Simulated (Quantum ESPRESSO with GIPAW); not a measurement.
# C₆H₁₂N₃P: ³¹P shift tensor and powder pattern

C₆H₁₂N₃P (space group R3m, No. 160). Shieldings were computed by the GIPAW method with PBE in Quantum ESPRESSO, after the atoms had been relaxed with PBE-D3(BJ) in the given cell. The plot shows what the P site would give in a powder that doesn't spin, from the shielding tensor alone; couplings to other nuclei are left out, and 0.33 ppm of broadening is added. No reference line is used, so all values count from the isotropic shift.

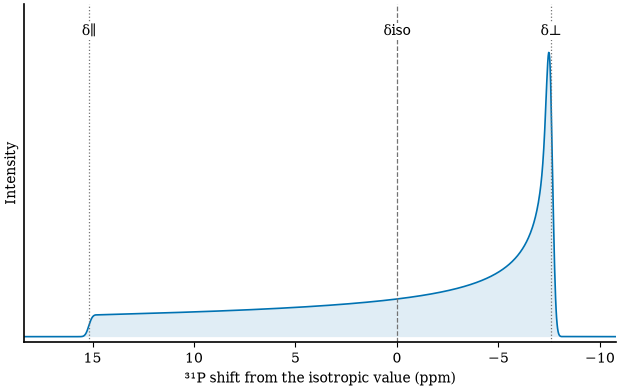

Each P atom has three C at 1.89 Å. Two of the three principal shifts coincide, so the pattern has one high edge at δ⊥ = −7.6 ppm, where the field lies across the unique axis, and runs out at δ∥ = 15.2 ppm, where it lies along it. Far more crystallites have the axis across the field than along it, which is why the edge at δ⊥ is the high one. The span is 22.8 ppm and the skew −1.00. Fast spinning at the magic angle would gather all this into one line at zero, the mean of the three.

Measured cost of this study's runs, whether or not they are used above (PBE, PH12C6N3, 22 atoms, k-mesh 4×4×4, cutoff 40 Ry), all on 4 MPI ranks of Arm Neoverse V2, shared host:

| program | run | wall time |
| --- | --- | --- |
| Quantum ESPRESSO's pw.x | SCF | 25 s |
| Quantum ESPRESSO's gipaw.x | NMR shieldings | 4.7 min |

Each time is that of one step. Some steps read the files of earlier runs, which need not all be listed here.

[This study's Quantum ESPRESSO runs used a patched development version (8.0dev).]
